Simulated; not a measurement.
# TiSi: tests of the settings, part 2 of 2

The task, for TiSi: see how the occupation rule and width moves the results.

DFT PBE, scalar-relativistic, plane waves, PAW. Earlier steps stand in the parts before.

## 10. Occupation rule and width set to cold 0.05 eV

File input.yaml:

```yaml
crystal:
  lattice:
    - [1.816178, -2.117624, 0.0]
    - [1.816178, 2.117624, 0.0]
    - [0.0, 0.0, 3.803934]
  atoms:
    - { symbol: Ti, position: [0.5, 0.5, 0.0] }
    - { symbol: Si, position: [0.0, 0.0, 0.5] }
basis:
  ecutwfc: 420
kpoints:
  mp_grid: { grid: [16, 16, 12] }
hamiltonian:
  xc: pbe
scf:
  occupations: { method: cold, width: 0.05 }
output:
  forces: true
  stress: true
  eigenvalues: true
```

What it wrote, shortened:

```text
Warning: RAYON_NUM_THREADS=2 ignored (pool sized by the plan → 2); use --threads N
[...]
Pseudopotentials: kind: paw
Pseudopotential: Ti, paw, valence charge 12, recommended cutoff 420 eV (normal), Ti.paw
Pseudopotential: Si, paw, valence charge 4, recommended cutoff 420 eV (normal), Si.paw
Functional definition: PBE
[...]
Crystal: 2 atoms, lattice volume = 29.260 Å³
Basis set: ecut = 420 eV, 573 PW (Γ), exchange–correlation on 40×40×54 points (8 copies of the dense FFT grid, shifted against one another)
Bands: 12, of which v1, the nominal top of the filled ones, is band 8 counted from 1 (7 counted from 0)
Symmetry: 8 space group operations
Space group: Cmmm (ITA 65), of the structure as read, at distance tolerance 3.1e-5 Å
k-points: 511 of 3072
[...]
SCF iter   1: F=—  HF=-3136.539794 eV  |F-HF|=—  |Δ(HF+E_count)|=         —  Δρ=3.97e-3  dr2=3.62e-3  ethr=1.77e-3  ⟨swp⟩=5.0  Hψ=33070  notcnv=0
[...]
SCF converged after 5 iterations
Stability not checked: this state was not tested for a lower state beside it, because cold or Methfessel-Paxton smearing, or corrected tetrahedra, fill the levels in a way that the test cannot read (fill_not_monotonic; see scf.lower_state_search)
Free energy (F): -3136.539001 eV
[...]
E sigma→0 (E₀):  -3136.538921 eV
Entropy (-TS):   -0.000239 eV (-0.119 meV/atom)
Fermi energy:    13.367710 eV
[...]
--- Forces (eV/Å), atoms counted from 1 ---
  atom   1  Ti    -0.00000000     0.00000000     0.00000000
  atom   2  Si    -0.00000000     0.00000000     0.00000000
[...]
--- Stress (GPa, compression-positive) ---
        0.149279       0.000000       0.000000
        0.000000      -0.686763       0.000000
        0.000000       0.000000       0.578500
  P = ⅓ Tr σ = 0.0137 GPa (0.137 kbar)
--- Band table (eV; the first three rows and the last of 511) ---
  k-point 0: bands = ["-43.3100", "-19.7221", "-19.3173", "-19.2102", "1.6465", "10.9716", "11.6922", "12.2338", "15.0322", "15.7093", "16.2775", "18.5366"]
[...]
```

It took 2.4 s on 2 threads of an x86-64 CPU, shared host; peak memory 0.52 GiB.

This run gives -1568.2695 eV/atom at zero smearing, pressure 0.01 GPa and no gap on the mesh.

## 11. Occupation rule and width set to cold 0.1 eV

input.yaml: that of step 10 with these lines changed.

```diff
@@ -15,3 +15,3 @@
 scf:
-  occupations: { method: cold, width: 0.05 }
+  occupations: { method: cold, width: 0.1 }
 output:
```

What it wrote, shortened:

```text
Warning: RAYON_NUM_THREADS=2 ignored (pool sized by the plan → 2); use --threads N
[...]
Pseudopotentials: kind: paw
Pseudopotential: Ti, paw, valence charge 12, recommended cutoff 420 eV (normal), Ti.paw
Pseudopotential: Si, paw, valence charge 4, recommended cutoff 420 eV (normal), Si.paw
Functional definition: PBE
[...]
Crystal: 2 atoms, lattice volume = 29.260 Å³
Basis set: ecut = 420 eV, 573 PW (Γ), exchange–correlation on 40×40×54 points (8 copies of the dense FFT grid, shifted against one another)
Bands: 12, of which v1, the nominal top of the filled ones, is band 8 counted from 1 (7 counted from 0)
Symmetry: 8 space group operations
Space group: Cmmm (ITA 65), of the structure as read, at distance tolerance 3.1e-5 Å
k-points: 511 of 3072
[...]
SCF iter   1: F=—  HF=-3136.539893 eV  |F-HF|=—  |Δ(HF+E_count)|=         —  Δρ=3.96e-3  dr2=3.45e-3  ethr=1.77e-3  ⟨swp⟩=5.0  Hψ=32661  notcnv=0
[...]
SCF converged after 5 iterations
Stability not checked: this state was not tested for a lower state beside it, because cold or Methfessel-Paxton smearing, or corrected tetrahedra, fill the levels in a way that the test cannot read (fill_not_monotonic; see scf.lower_state_search)
Free energy (F): -3136.539121 eV
[...]
E sigma→0 (E₀):  -3136.539064 eV
Entropy (-TS):   -0.000171 eV (-0.085 meV/atom)
Fermi energy:    13.369068 eV
[...]
--- Forces (eV/Å), atoms counted from 1 ---
  atom   1  Ti     0.00000000     0.00000000     0.00000000
  atom   2  Si     0.00000000     0.00000000     0.00000000
[...]
--- Stress (GPa, compression-positive) ---
        0.145275       0.000000       0.000000
        0.000000      -0.728390       0.000000
        0.000000       0.000000       0.608288
  P = ⅓ Tr σ = 0.0084 GPa (0.084 kbar)
--- Band table (eV; the first three rows and the last of 511) ---
  k-point 0: bands = ["-43.3073", "-19.7206", "-19.3141", "-19.2071", "1.6455", "10.9729", "11.6918", "12.2363", "15.0338", "15.7112", "16.2805", "18.5352"]
[...]
```

It took 2.3 s on 2 threads of an x86-64 CPU, shared host; peak memory 0.51 GiB.

This run gives -1568.2695 eV/atom at zero smearing, pressure 0.01 GPa and no gap on the mesh.

## 12. Occupation rule and width: cold 0.2 eV

input.yaml: that of step 11 with these lines changed.

```diff
@@ -15,3 +15,3 @@
 scf:
-  occupations: { method: cold, width: 0.1 }
+  occupations: { method: cold, width: 0.2 }
 output:
```

What it wrote, shortened:

```text
Warning: RAYON_NUM_THREADS=2 ignored (pool sized by the plan → 2); use --threads N
[...]
Pseudopotentials: kind: paw
Pseudopotential: Ti, paw, valence charge 12, recommended cutoff 420 eV (normal), Ti.paw
Pseudopotential: Si, paw, valence charge 4, recommended cutoff 420 eV (normal), Si.paw
Functional definition: PBE
[...]
Crystal: 2 atoms, lattice volume = 29.260 Å³
Basis set: ecut = 420 eV, 573 PW (Γ), exchange–correlation on 40×40×54 points (8 copies of the dense FFT grid, shifted against one another)
Bands: 12, of which v1, the nominal top of the filled ones, is band 8 counted from 1 (7 counted from 0)
Symmetry: 8 space group operations
Space group: Cmmm (ITA 65), of the structure as read, at distance tolerance 3.1e-5 Å
k-points: 511 of 3072
[...]
SCF iter   1: F=—  HF=-3136.540228 eV  |F-HF|=—  |Δ(HF+E_count)|=         —  Δρ=4.00e-3  dr2=3.32e-3  ethr=1.77e-3  ⟨swp⟩=5.0  Hψ=32444  notcnv=0
[...]
SCF converged after 5 iterations
Stability not checked: this state was not tested for a lower state beside it, because cold or Methfessel-Paxton smearing, or corrected tetrahedra, fill the levels in a way that the test cannot read (fill_not_monotonic; see scf.lower_state_search)
Free energy (F): -3136.539430 eV
[...]
E sigma→0 (E₀):  -3136.539270 eV
Entropy (-TS):   -0.000479 eV (-0.240 meV/atom)
Fermi energy:    13.374563 eV
[...]
--- Forces (eV/Å), atoms counted from 1 ---
  atom   1  Ti     0.00000000     0.00000000     0.00000000
  atom   2  Si     0.00000000     0.00000000     0.00000000
[...]
--- Stress (GPa, compression-positive) ---
        0.072639       0.000000       0.000000
        0.000000      -0.536928       0.000000
        0.000000       0.000000       0.510935
  P = ⅓ Tr σ = 0.0155 GPa (0.155 kbar)
--- Band table (eV; the first three rows and the last of 511) ---
  k-point 0: bands = ["-43.3052", "-19.7208", "-19.3107", "-19.2039", "1.6443", "10.9739", "11.6911", "12.2392", "15.0347", "15.7125", "16.2840", "18.5337"]
[...]
```

It took 2.4 s on 2 threads of an x86-64 CPU, shared host; peak memory 0.52 GiB.

Read-out: -1568.2696 eV/atom at zero smearing, pressure 0.02 GPa and no gap on the mesh.

## 13. Occupation rule and width: cold 0.3 eV

input.yaml: that of step 12 with these lines changed.

```diff
@@ -15,3 +15,3 @@
 scf:
-  occupations: { method: cold, width: 0.2 }
+  occupations: { method: cold, width: 0.3 }
 output:
```

What it wrote, shortened:

```text
[...]
SCF converged after 6 iterations
Stability not checked: this state was not tested for a lower state beside it, because cold or Methfessel-Paxton smearing, or corrected tetrahedra, fill the levels in a way that the test cannot read (fill_not_monotonic; see scf.lower_state_search)
Free energy (F): -3136.538937 eV
[...]
E sigma→0 (E₀):  -3136.540542 eV
Entropy (-TS):   0.004815 eV (2.407 meV/atom)
Fermi energy:    13.366713 eV
[...]
--- Forces (eV/Å), atoms counted from 1 ---
  atom   1  Ti     0.00000000     0.00000000     0.00000000
  atom   2  Si     0.00000000     0.00000000     0.00000000
[...]
--- Stress (GPa, compression-positive) ---
        0.037010       0.000000       0.000000
        0.000000      -0.464414       0.000000
        0.000000       0.000000       0.409947
  P = ⅓ Tr σ = -0.0058 GPa (-0.058 kbar)
--- Band table (eV; the first three rows and the last of 511) ---
  k-point 0: bands = ["-43.3039", "-19.7219", "-19.3083", "-19.2011", "1.6433", "10.9746", "11.6905", "12.2417", "15.0349", "15.7131", "16.2871", "18.5325"]
[...]
```

Wall time 2.6 s (2 threads of an x86-64 CPU, shared host); peak memory 0.49 GiB.

Result: -1568.2703 eV/atom at zero smearing, pressure -0.01 GPa and no gap on the mesh.

## 14. Occupation rule and width set to tetrahedron

input.yaml: that of step 13 with these lines changed.

```diff
@@ -15,3 +15,3 @@
 scf:
-  occupations: { method: cold, width: 0.3 }
+  occupations: { method: tetrahedron }
 output:
```

What it wrote, shortened:

```text
Warning: output.forces, output.stress, relax.cell or npt_langevin: where a Kohn–Sham band that disperses or a degenerate level is filled in part under the method tetrahedron, the forces or the stress that this run publishes need not agree with its energy (scf.occupations.method in the [...]
Warning: RAYON_NUM_THREADS=2 ignored (pool sized by the plan → 2); use --threads N
[...]
Pseudopotentials: kind: paw
Pseudopotential: Ti, paw, valence charge 12, recommended cutoff 420 eV (normal), Ti.paw
Pseudopotential: Si, paw, valence charge 4, recommended cutoff 420 eV (normal), Si.paw
Functional definition: PBE
[...]
Crystal: 2 atoms, lattice volume = 29.260 Å³
Basis set: ecut = 420 eV, 573 PW (Γ), exchange–correlation on 40×40×54 points (8 copies of the dense FFT grid, shifted against one another)
Bands: 12, of which v1, the nominal top of the filled ones, is band 8 counted from 1 (7 counted from 0)
Symmetry: 8 space group operations
Space group: Cmmm (ITA 65), of the structure as read, at distance tolerance 3.1e-5 Å
k-points: 511 of 3072
[...]
SCF iter   6: F=-3136.540387 eV  HF=-3136.540387 eV  |F-HF|=1.00e-8  |Δ(HF+E_count)|=   1.25e-6  Δρ=9.73e-6  dr2=1.74e-8  ethr=6.25e-10  ⟨swp⟩=2.8  Hψ=25185  notcnv=0
[...]
SCF converged after 6 iterations
Stability not checked: this state was not tested for a lower state beside it, because cold or Methfessel-Paxton smearing, or corrected tetrahedra, fill the levels in a way that the test cannot read (fill_not_monotonic; see scf.lower_state_search)
Free energy (F): -3136.540387 eV
[...]
E sigma→0 (E₀):  -3136.540387 eV
Entropy (-TS):   -0.000001 eV (-0.001 meV/atom)
Fermi energy:    13.367282 eV
[...]
--- Forces (eV/Å), atoms counted from 1 ---
  atom   1  Ti     0.00000000     0.00000000     0.00000000
  atom   2  Si     0.00000000     0.00000000     0.00000000
[...]
--- Stress (GPa, compression-positive) ---
        0.096198       0.000000       0.000000
        0.000000      -0.278723       0.000000
        0.000000       0.000000       0.407491
  P = ⅓ Tr σ = 0.0750 GPa (0.750 kbar)
--- Band table (eV; the first three rows and the last of 511) ---
  k-point 0: bands = ["-43.3076", "-19.7243", "-19.3112", "-19.2065", "1.6437", "10.9736", "11.6910", "12.2393", "15.0332", "15.7102", "16.2830", "18.5331"]
[...]
```

Run time: 2.6 s. Hardware: 2 threads of an x86-64 CPU, shared host; peak memory 0.52 GiB.

Read-out: -1568.2702 eV/atom at zero smearing, pressure 0.07 GPa and no gap on the mesh. The log warns that forces and stress under tetrahedra may miss the energy's slope.

## 15. Summary: the occupation rule and width

ΔE: energy per atom at zero smearing, less that of the base run (16×16×12 mesh through Γ, Gaussian smearing of 0.1 eV). Pressure is positive in compression.

```
      rule, width (eV)  ΔE (meV/atom)  ΔF, free energy (meV/atom)  pressure (GPa)  SCF cycles  CPU time
          Gaussian 0.1           0.00                        0.00            0.03           6     6.1 s
         Gaussian 0.05           0.13                        1.20            0.02           6     4.8 s
          Gaussian 0.3           0.22                       -12.0            0.17           6     4.8 s
          Gaussian 0.5           1.86                       -37.3            0.48           6     5.1 s
      Fermi–Dirac 0.01           0.19                        1.57            0.00           6     4.9 s
      Fermi–Dirac 0.05          -0.01                       -0.96            0.05           6     4.9 s
Methfessel–Paxton 0.01           0.21                        1.73           -0.01           5     4.6 s
 Methfessel–Paxton 0.5           0.14                        3.45           -0.05           6     4.8 s
             cold 0.05           0.15                        1.63            0.01           5     4.5 s
              cold 0.1           0.08                        1.57            0.01           5     4.4 s
              cold 0.2          -0.02                        1.42            0.02           5     4.5 s
              cold 0.3          -0.66                        1.66           -0.01           6       5 s
           tetrahedron          -0.58                        0.94            0.07           6     4.9 s
```

CPU times come from a shared host, so they are rough.

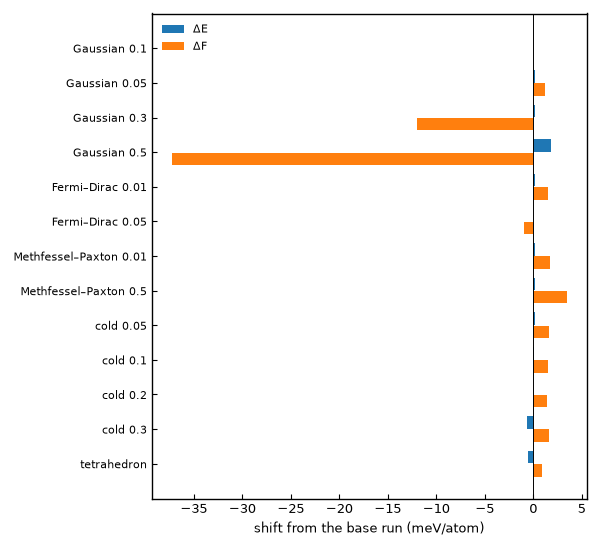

Shifts from the base run, which is one choice among these and no converged limit.

## 16. What came out

The summary covers parts 1 to 2.

| quantity | value |
| --- | --- |
| largest energy shift, occupation rule and width | 1.86 meV/atom at Gaussian 0.5 |

**Reading.** Smearing shifts the free energy by as much as 37.3 meV/atom (Gaussian 0.5); extrapolating to zero width leaves 1.86 at most. For the widths that shift F most, the extrapolation takes out most of the shift. In a metal, forces and stress under tetrahedra need not match the slope of their energy.
